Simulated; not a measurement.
# KCl: does the functional matter for S of holes?

Sylvite (KCl), cubic, space group Fm3̄m (No. 225), with a = 6.293 Å. The same cell, computed in Quantum ESPRESSO with LDA and PBE; rigid bands, constant relaxation time.

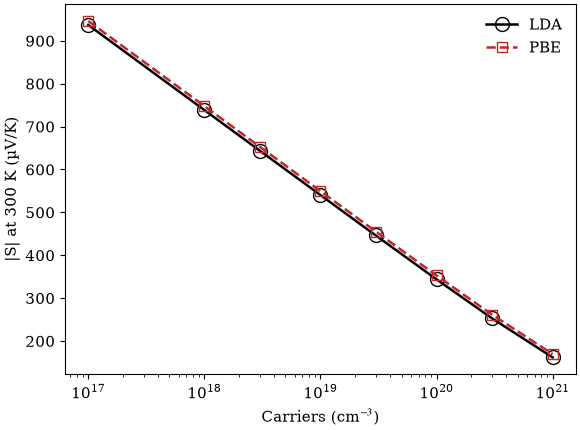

| functional | gap (eV) | |S| at 10²⁰ cm⁻³ (µV/K) |
| --- | --- | --- |
| LDA | 4.74 | 344 |
| PBE | 5.19 | 353 |

The gap ranges from 4.74 to 5.19 eV, but |S| of holes at 10²⁰ cm⁻³ differs by only 9 µV/K: with one kind of carrier S depends on the shape of its own band edge, not on the gap. A crystal with so wide a gap can hardly be doped like this; the curves show what its bands alone would give.

Measured cost of this study's runs, whether or not they are used above (Quantum ESPRESSO's pw.x, KCl, 2 atoms, cutoff 74 Ry), all on 4 MPI ranks of AMD EPYC 7R32 (Zen 2), shared host:

| run | level | k-mesh | dense mesh | wall time |
| --- | --- | --- | --- | --- |
| SCF | LDA | 6×6×6 | – | 4.5 s |
| states at fixed density | LDA | 16×16×16 | 16×16×16 | 33 s |
| bands at fixed density | LDA | – | – | 22 s |
| SCF | PBE | 6×6×6 | – | 5.1 s |
| states at fixed density | PBE | 16×16×16 | 16×16×16 | 34 s |
| bands at fixed density | PBE | – | – | 23 s |

Each time is that of one step. Some steps read the files of earlier runs, which need not all be listed here.

[This study's Quantum ESPRESSO runs used version 7.5.]
